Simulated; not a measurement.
# WNH (triplet): one geometry, many settings

What do other methods and options give for WNH (triplet) at this geometry, and how long do they take?

Method: the settings change from run to run; program: unnamed code, Gaussian basis.

12 further runs of the same task are left out: 3 that didn't finish, 9 set aside as unsound or not needed.

### 1 What is computed

The geometry is a PBE0/def2-TZVP stationary point (not a proven minimum) of the parent state, kept for this charge and spin. No spin-orbit coupling is included. Elements past krypton take def2 core potentials.

3 atoms, charge 0, spin multiplicity 3.

Atoms are counted from 1 here; the program's logs count them from 0.

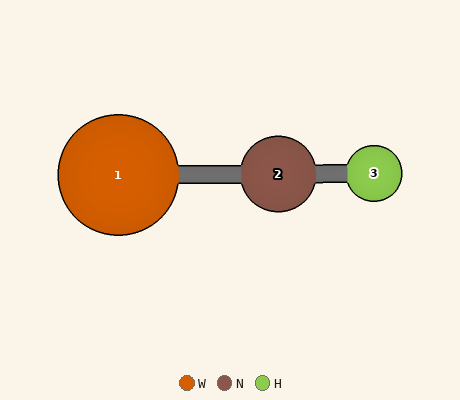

The geometry (tungsten orange, nitrogen brown, hydrogen green); atoms are numbered from 1 in the order of the file.

### 2 CISD/def2-SVP

in.yaml reads:

```yaml
crystal:
  periodic: [false, false, false]
  atoms:
    - {symbol: W, position_ang: [0.000000, 0.000000, 1.458467]}
    - {symbol: N, position_ang: [0.000000, 0.000000, -0.225333]}
    - {symbol: H, position_ang: [0.000000, 0.000000, -1.233133]}
basis:
  gaussian: {orbitals: def2-SVP}
magnetization: {spin_polarized: false, initial_magnetization: 2}
correlation: {active_space: {ras: {orbitals: [5, 2, 39], electrons: 12, max_holes: 2, max_particles: 2}, fixed_orbitals: true}}
scf: {lower_state_search: off}
```

Command:

```
dft run in.yaml --threads 1 --pin off --events-out ev --progress --plain --max-ram 2393MiB
```

Log:

```text
Functional definition: HF
  name "HF"
  cite "Fock, Z. Phys. 61, 126 (1930) doi:10.1007/BF01340294"
  parent pbe
  exchange = exact_x
  correlation = 0
these checks for a lower state are left out or cut short: stability, starts, cluster_reference, orbital_swaps, neighbouring_geometries, increment
512 factors; integrals over basis functions are off by at most 9.6e-4 eV
mean field evaluation 1: about -3296.4305 eV, gradient 3.9e1 eV
mean field evaluation 2: about -3296.4371 eV, gradient 3.9e1 eV
mean field evaluation 4: about -3299.9233 eV, gradient 3.0e0 eV
mean field evaluation 8: about -3299.9707 eV, gradient 7.9e-2 eV
mean field -3299.97084879 eV, -121.2716918924 hartree, gradient 2.4e-6 eV, S^2 2.000000; 0 other end points of the search recorded, 0 dependent functions left out
reference -3299.97084879 eV, -121.2716918924 hartree; 12, 10 occupied and 39, 41 virtual orbitals, 512 factors
state -3307.93501230 eV, -121.5643695032 hartree
Total energy: -3307.93501230 eV, -121.5643695032 hartree
Checks for a lower state left out: stability, starts, cluster_reference, orbital_swaps, neighbouring_geometries, increment
```

It took 7 s on 1 thread of Arm Neoverse V2, shared host.

From the report: 84,580 determinants.

### 3 MP2 on UHF/def2-SVP

in.yaml reads:

```yaml
crystal:
  periodic: [false, false, false]
  atoms:
    - {symbol: W, position_ang: [0.000000, 0.000000, 1.458467]}
    - {symbol: N, position_ang: [0.000000, 0.000000, -0.225333]}
    - {symbol: H, position_ang: [0.000000, 0.000000, -1.233133]}
basis:
  gaussian: {orbitals: def2-SVP}
magnetization: {spin_polarized: true, initial_magnetization: 2}
correlation: {method: mp2, electrons: outside_noble_gas}
accuracy: high
```

Launched as before.

Log:

```text
Functional definition: HF
  name "HF"
  cite "Fock, Z. Phys. 61, 126 (1930) doi:10.1007/BF01340294"
  parent pbe
  exchange = exact_x
  correlation = 0
1030 factors; integrals over basis functions are off by at most 3.2e-9 eV
mean field evaluation 1: about -3296.5049 eV, gradient 2.8e1 eV
mean field evaluation 2: about -3296.6081 eV, gradient 2.8e1 eV
mean field evaluation 4: about -3300.0351 eV, gradient 3.2e0 eV
mean field evaluation 8: about -3300.5889 eV, gradient 9.1e-1 eV
mean field evaluation 16: about -3300.6513 eV, gradient 4.7e-4 eV
mean field evaluation 32: about -3219.9460 eV, gradient 4.7e2 eV
mean field evaluation 64: about -3299.6482 eV, gradient 7.2e0 eV
mean field evaluation 96: about -3290.1768 eV, gradient 2.3e-1 eV
mean field evaluation 128: about -3296.0999 eV, gradient 8.8e-1 eV
mean field evaluation 160: about -3300.6513 eV, gradient 2.2e-5 eV
mean field evaluation 192: about -3300.1179 eV, gradient 5.5e0 eV
mean field evaluation 224: about -3300.6485 eV, gradient 2.2e-1 eV
mean field -3300.65133221 eV, -121.2966991968 hartree, gradient 7.2e-8 eV, S^2 2.747621; 15 other end points of the search recorded, 0 dependent functions left out
5 core orbitals not correlated: weight in the atoms' cores, before any rotation towards them, 0.983 or more for the frozen orbitals, at most 0.009 for the correlated occupied ones
reference -3300.65133221 eV, -121.2966991968 hartree; 7, 5 occupied and 39, 41 virtual orbitals, 1030 factors
second order -7.79809352 eV of doubles, -0.00000000 eV of singles
Total energy: -3308.44942572 eV, -121.5832738478 hartree
```

Run time: 2.3 s. Hardware: 1 thread of Arm Neoverse V2, shared host.

From the report: ⟨S²⟩ of the determinant 2.748 (pure triplet: 2.00). The determinant is far from a pure spin state, so its energy mixes those of several spin states (harmless only where they are near-degenerate, as at dissociation).

### 4 MP2 on ROHF/def2-SVP

in.yaml, as its differences from that of step 3:

```diff
@@ -8,4 +8,4 @@
   gaussian: {orbitals: def2-SVP}
-magnetization: {spin_polarized: true, initial_magnetization: 2}
-correlation: {method: mp2, electrons: outside_noble_gas}
-accuracy: high
+magnetization: {spin_polarized: false, initial_magnetization: 2}
+correlation: {method: mp2, electrons: valence}
+output: {forces: true}
```

Launched as before.

Log:

```text
Functional definition: HF
  name "HF"
  cite "Fock, Z. Phys. 61, 126 (1930) doi:10.1007/BF01340294"
  parent pbe
  exchange = exact_x
  correlation = 0
512 factors; integrals over basis functions are off by at most 9.6e-4 eV
mean field evaluation 1: about -3296.4305 eV, gradient 3.9e1 eV
mean field evaluation 2: about -3296.4371 eV, gradient 3.9e1 eV
mean field evaluation 4: about -3299.9233 eV, gradient 3.0e0 eV
mean field evaluation 8: about -3299.9707 eV, gradient 7.9e-2 eV
mean field evaluation 16: about -3298.5079 eV, gradient 5.1e-2 eV
mean field evaluation 32: about -3298.6998 eV, gradient 3.4e-1 eV
mean field evaluation 64: about -3298.4646 eV, gradient 3.9e-1 eV
mean field evaluation 96: about -3295.9286 eV, gradient 4.1e0 eV
mean field evaluation 128: about -3298.3448 eV, gradient 3.7e0 eV
mean field -3299.97084879 eV, -121.2716918924 hartree, gradient 2.4e-6 eV, S^2 2.000000; 19 other end points of the search recorded, 0 dependent functions left out
mean field evaluation 160: about -3300.6345 eV, gradient 5.0e-1 eV
unrestricted determinant -3300.65124438 eV, -121.2966959693 hartree, S^2 2.7477
1 core orbitals not correlated: weight in the atoms' cores, before any rotation towards them, 1.000 or more for the frozen orbitals, at most 0.000 for the correlated occupied ones
reference -3299.97084879 eV, -121.2716918924 hartree; 11, 9 occupied and 39, 41 virtual orbitals, 512 factors
second order -12.59450299 eV of doubles, -0.10203595 eV of singles
the calculation of the forces begins
Total energy: -3312.66738773 eV, -121.7382810926 hartree
Atom 0 at     0.000000     0.000000     1.458467 Å, force    -0.000000     0.000000     1.359879 eV/Å
Atom 1 at     0.000000     0.000000    -0.225333 Å, force     0.000000    -0.000000    -0.823262 eV/Å
Atom 2 at     0.000000     0.000000    -1.233133 Å, force     0.000000     0.000000    -0.536617 eV/Å
Dipole moment:     0.000000     0.000000    -0.151075 e Å
```

Wall time 2.2 s (1 thread of Arm Neoverse V2, shared host).

### 5 CCSD/def2-SVP

in.yaml, as its differences from that of step 4:

```diff
@@ -9,3 +9,3 @@
 magnetization: {spin_polarized: false, initial_magnetization: 2}
-correlation: {method: mp2, electrons: valence}
-output: {forces: true}
+hamiltonian: {xc: {name: PBE}}
+correlation: {method: ccsd, electrons: valence, diis_vectors: 1}
```

Launched as before.

Log:

```text
Functional definition: PBE
  name "PBE"
  cite "Perdew, Burke & Ernzerhof, Phys. Rev. Lett. 77, 3865 (1996) doi:10.1103/PhysRevLett.77.3865"
  parent pbe
  parameter kappa = 0.804
  parameter beta = 0.06672455060314922
  exchange = pbe_x(kappa = kappa, mu = beta*pi^2/3)
  correlation = pbe_c(beta = beta)
512 factors; integrals over basis functions are off by at most 9.6e-4 eV
mean field evaluation 1: about -3316.4730 eV, gradient 7.1e1 eV
mean field evaluation 2: about -3316.4707 eV, gradient 7.1e1 eV
mean field evaluation 4: about -3322.8142 eV, gradient 3.6e1 eV
mean field evaluation 8: about -3327.1394 eV, gradient 3.0e-1 eV
mean field evaluation 16: about -3327.1385 eV, gradient 1.3e-5 eV
mean field evaluation 32: about -3325.4238 eV, gradient 1.3e-5 eV
mean field evaluation 64: about -3325.9086 eV, gradient 1.5e0 eV
mean field evaluation 96: about -3326.9428 eV, gradient 2.2e0 eV
mean field evaluation 128: about -3268.5992 eV, gradient 6.7e1 eV
mean field -3327.13852716 eV, -122.2700856577 hartree, gradient 7.4e-7 eV, S^2 2.000000; 12 other end points of the search recorded, 0 dependent functions left out
mean field evaluation 160: about -3300.6512 eV, gradient 2.3e-4 eV
unrestricted determinant -3300.65124438 eV, -121.2966959693 hartree, S^2 2.7477
1 core orbitals not correlated: weight in the atoms' cores, before any rotation towards them, 1.000 or more for the frozen orbitals, at most 0.000 for the correlated occupied ones
reference -3299.19917616 eV, -121.2433334462 hartree; 11, 9 occupied and 39, 41 virtual orbitals, 512 factors
second order -13.83371825 eV of doubles, -0.79097629 eV of singles
cycle   1  -11.64960213 eV  change     2.9e0 eV  update   2.6e-1
cycle   2  -12.75272593 eV  change    -1.1e0 eV  update   1.8e-1
cycle   3  -12.90080870 eV  change   -1.5e-1 eV  update   3.5e-2
cycle   4  -12.91831109 eV  change   -1.8e-2 eV  update   2.3e-2
cycle   5  -12.98748804 eV  change   -6.9e-2 eV  update   1.4e-2
cycle   6  -12.97001295 eV  change    1.7e-2 eV  update   6.5e-3
cycle   7  -12.97365028 eV  change   -3.6e-3 eV  update   4.2e-3
cycle   8  -12.97460406 eV  change   -9.5e-4 eV  update   3.0e-3
cycle   9  -12.97324919 eV  change    1.4e-3 eV  update   2.3e-3
cycle  10  -12.97702629 eV  change   -3.8e-3 eV  update   1.6e-3
cycle  11  -12.97487373 eV  change    2.2e-3 eV  update   1.2e-3
cycle  12  -12.97689431 eV  change   -2.0e-3 eV  update   9.4e-4
cycle  13  -12.97587637 eV  change    1.0e-3 eV  update   7.2e-4
cycle  14  -12.97762883 eV  change   -1.8e-3 eV  update   5.5e-4
cycle  15  -12.97668459 eV  change    9.4e-4 eV  update   4.2e-4
cycle  16  -12.97743698 eV  change   -7.5e-4 eV  update   3.2e-4
cycle  17  -12.97708435 eV  change    3.5e-4 eV  update   2.5e-4
cycle  18  -12.97769714 eV  change   -6.1e-4 eV  update   1.9e-4
cycle  19  -12.97735195 eV  change    3.5e-4 eV  update   1.5e-4
cycle  20  -12.97761996 eV  change   -2.7e-4 eV  update   1.1e-4
cycle  21  -12.97749805 eV  change    1.2e-4 eV  update   9.0e-5
cycle  22  -12.97771137 eV  change   -2.1e-4 eV  update   7.0e-5
cycle  23  -12.97758413 eV  change    1.3e-4 eV  update   5.3e-5
cycle  24  -12.97768201 eV  change   -9.8e-5 eV  update   4.2e-5
cycle  25  -12.97763815 eV  change    4.4e-5 eV  update   3.3e-5
cycle  26  -12.97771364 eV  change   -7.5e-5 eV  update   2.6e-5
cycle  27  -12.97766531 eV  change    4.8e-5 eV  update   2.0e-5
cycle  28  -12.97770263 eV  change   -3.7e-5 eV  update   1.6e-5
cycle  29  -12.97768594 eV  change    1.7e-5 eV  update   1.3e-5
Total energy: -3312.17686209 eV, -121.7202546078 hartree
```

It took 13 s on 1 thread of Arm Neoverse V2, shared host.

From the report: correlation -12.9777 eV; T1 0.038; largest double amplitude 0.08. The orbitals are Kohn-Sham ones, so correlation energy and T1 don't compare with those on Hartree-Fock orbitals.

### 6 CCSD on UHF/def2-SVP

in.yaml reads:

```yaml
crystal:
  periodic: [false, false, false]
  atoms:
    - {symbol: W, position_ang: [0.000000, 0.000000, 1.458467]}
    - {symbol: N, position_ang: [0.000000, 0.000000, -0.225333]}
    - {symbol: H, position_ang: [0.000000, 0.000000, -1.233133]}
basis:
  gaussian: {orbitals: def2-SVP}
magnetization: {spin_polarized: true, initial_magnetization: 2}
correlation: {method: ccsd, electrons: all}
```

Launched as before.

Log:

```text
Functional definition: HF
  name "HF"
  cite "Fock, Z. Phys. 61, 126 (1930) doi:10.1007/BF01340294"
  parent pbe
  exchange = exact_x
  correlation = 0
512 factors; integrals over basis functions are off by at most 9.6e-4 eV
mean field evaluation 1: about -3296.5901 eV, gradient 2.8e1 eV
mean field evaluation 2: about -3296.5968 eV, gradient 2.8e1 eV
mean field evaluation 4: about -3300.0448 eV, gradient 3.2e0 eV
mean field evaluation 8: about -3300.6099 eV, gradient 9.2e-1 eV
mean field evaluation 16: about -3300.6512 eV, gradient 1.7e-6 eV
mean field evaluation 32: about -3246.4305 eV, gradient 4.7e2 eV
mean field evaluation 64: about -3300.6512 eV, gradient 2.0e-4 eV
mean field evaluation 96: about -3246.4305 eV, gradient 4.7e2 eV
mean field evaluation 128: about -3300.6512 eV, gradient 4.8e-3 eV
mean field evaluation 160: about -3300.2609 eV, gradient 2.6e0 eV
mean field evaluation 192: about -3298.7615 eV, gradient 7.1e-1 eV
mean field evaluation 224: about -3298.7787 eV, gradient 1.7e-1 eV
mean field evaluation 256: about -3298.7818 eV, gradient 7.4e-1 eV
mean field evaluation 288: about -3298.9136 eV, gradient 2.0e-1 eV
mean field evaluation 320: about -3298.5822 eV, gradient 1.9e-3 eV
mean field evaluation 352: about -3299.2705 eV, gradient 8.2e-1 eV
mean field evaluation 384: about -3299.6512 eV, gradient 1.4e0 eV
mean field -3300.65124438 eV, -121.2966959693 hartree, gradient 1.8e-6 eV, S^2 2.747625; 19 other end points of the search recorded, 0 dependent functions left out
determinant -3300.65124438 eV, -121.2966959693 hartree, with singles and doubles -3312.35925551 eV, -121.7269574422 hartree
determinant -3298.91497613 eV, -121.2328892881 hartree, with singles and doubles -3310.36950714 eV, -121.6538355383 hartree
determinant -3298.85261265 eV, -121.2305974724 hartree, with singles and doubles -3310.65264883 eV, -121.6642408034 hartree
determinant -3298.78010744 eV, -121.2279329549 hartree, with singles and doubles -3310.58193947 eV, -121.6616422826 hartree
determinant -3298.66388894 eV, -121.2236620038 hartree, with singles and doubles -3310.52643399 eV, -121.6596024939 hartree
determinant -3298.63664771 eV, -121.2226609071 hartree, with singles and doubles -3310.07693881 eV, -121.6430838505 hartree
determinant -3298.58223076 eV, -121.2206611211 hartree, with singles and doubles -3310.14573237 eV, -121.6456119671 hartree
reference -3300.65124438 eV, -121.2966959693 hartree; 12, 10 occupied and 39, 41 virtual orbitals, 512 factors
second order -11.49925434 eV of doubles, -0.00000000 eV of singles
cycle   1  -11.71079316 eV  change   -2.8e-3 eV  update   7.9e-3
cycle   2  -11.71409725 eV  change   -3.3e-3 eV  update   6.4e-3
cycle   3  -11.71101773 eV  change    3.1e-3 eV  update   4.2e-3
cycle   4  -11.71685214 eV  change   -5.8e-3 eV  update   2.4e-3
cycle   5  -11.71978404 eV  change   -2.9e-3 eV  update   1.0e-3
cycle   6  -11.72227392 eV  change   -2.5e-3 eV  update   5.0e-4
cycle   7  -11.72266371 eV  change   -3.9e-4 eV  update   2.9e-4
cycle   8  -11.72281036 eV  change   -1.5e-4 eV  update   1.4e-4
cycle   9  -11.72273840 eV  change    7.2e-5 eV  update   6.3e-5
cycle  10  -11.72285367 eV  change   -1.2e-4 eV  update   3.0e-5
cycle  11  -11.72283651 eV  change    1.7e-5 eV  update   1.3e-5
cycle  12  -11.72282451 eV  change    1.2e-5 eV  update   6.2e-6
WARN: the results are in doubt because among natural orbitals full CI differs from the method by -0.127 eV
Total energy: -3312.37406889 eV, -121.7275018241 hartree
In doubt: among natural orbitals full CI differs from the method by -0.127 eV
```

It took 13 s on 1 thread of Arm Neoverse V2, shared host.

From the report: ⟨S²⟩ of the determinant 2.748 (pure triplet: 2.00); correlation -11.7228 eV; T1 0.061; largest double amplitude 0.08. The determinant is far from a pure spin state, so its energy mixes those of several spin states (harmless only where they are near-degenerate, as at dissociation). The program marks this result as in doubt; its last lines say why.

### 7 All runs side by side

 † marks a result that the program doubts.

```
                          level         correlated  functions  energy (eV)   time
                  CISD/def2-SVP  outside noble gas         51   -3307.9350    7 s
            MP2 on UHF/def2-SVP  outside noble gas         51   -3308.4494  2.3 s
           MP2 on ROHF/def2-SVP            valence         51   -3312.6674  2.2 s
CCSD/def2-SVP (on PBE orbitals)            valence         51   -3312.1769   13 s
         CCSD on UHF/def2-SVP †                all         51   -3312.3741   13 s
```

### 8 Results

```
quantity                                  value
    runs                                      5
quickest            MP2 on ROHF/def2-SVP, 2.2 s
 slowest  CCSD/def2-SVP (on PBE orbitals), 13 s
```

In words: Total energies in different bases, with other cores or another treatment of relativity can't be set against each other. CCSD/def2-SVP (on PBE orbitals) took 6 times as long as MP2 on ROHF/def2-SVP; the jobs differ in more than the method.
